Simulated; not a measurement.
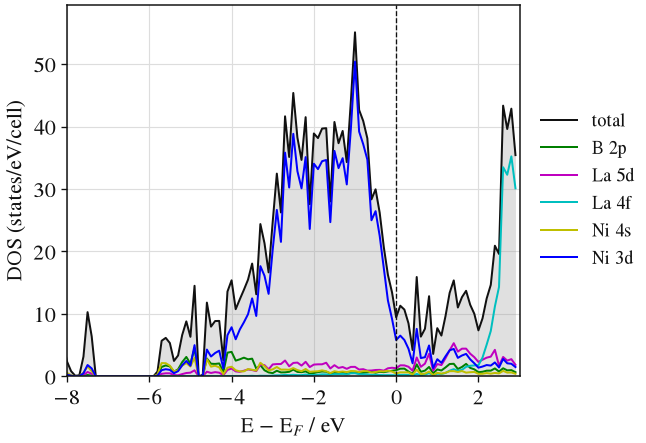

Density of states. Energies are counted from the Fermi level. The partial curves are projected on Löwdin-orthogonalised atomic shells.

System: LaNi4B (amorphous cell), 18 atoms in the cell.

```cif
data_structure
_symmetry_space_group_name_H-M 'P 1'
_symmetry_Int_Tables_number 1
_cell_length_a 6.3215
_cell_length_b 6.3215
_cell_length_c 6.3215
_cell_angle_alpha 90.000
_cell_angle_beta 90.000
_cell_angle_gamma 90.000
_cell_volume 252.61
loop_
_atom_site_label
_atom_site_type_symbol
_atom_site_fract_x
_atom_site_fract_y
_atom_site_fract_z
_atom_site_occupancy
B1 B 0.81397 0.01922 0.75248 1
B2 B 0.72742 0.21086 0.22658 1
B3 B 0.17127 0.87644 0.02864 1
La1 La 0.06383 0.49626 0.27687 1
La2 La 0.34438 0.22533 0.81681 1
La3 La 0.49146 0.73889 0.52211 1
Ni1 Ni 0.87696 0.95990 0.05364 1
Ni2 Ni 0.06606 0.50301 0.78179 1
Ni3 Ni 0.37615 0.66785 0.92937 1
Ni4 Ni 0.74727 0.34467 0.55216 1
Ni5 Ni 0.42984 0.24031 0.34588 1
Ni6 Ni 0.09332 0.87167 0.71826 1
Ni7 Ni 0.16089 0.98826 0.31714 1
Ni8 Ni 0.74341 0.67765 0.82532 1
Ni9 Ni 0.77780 0.29006 0.91443 1
Ni10 Ni 0.50775 0.93424 0.14708 1
Ni11 Ni 0.64638 0.52924 0.18292 1
Ni12 Ni 0.82169 0.98664 0.44315 1
```

Method: DFT PBE, scalar-relativistic, plane waves, PAW, no spin polarisation, 2×2×2 k mesh, 420 eV cutoff, Gaussian smearing of 0.05 eV.

### Metal or insulator, and how many states lie at the Fermi level?

It is a metal. The density of states at the Fermi level isn't well fixed here: the k mesh is coarse, and within 0.3 eV it runs from 8.5 to 21 per eV and cell.

### Which states dominate at the Fermi level?

By projected weight, the states within 0.3 eV of the Fermi level are Ni 3d (70 %).

### Where is the centre of the Ni 3d band?

Over the range shown, the centre of the Ni 3d weight lies 1.7 eV below the Fermi level, and about 90 % of the shell is filled.

The run has no spin polarisation, so a magnetic state may lie lower. The atoms aren't at rest in this cell (largest force 0.9 eV/Å), so the relaxed material can differ.

Run time: the PBE single point behind this (18 atoms in its input) took 31 s (wall time) on 8 threads of Arm Neoverse V2, with a peak memory of 2.1 GiB. Command: `dft run input.yaml --threads 8 --pin off --max-ram 14336MiB --backend cpu --events-out ev --progress --plain --runs-dir out`. The host was shared, so the time is rough. The program was a development build.
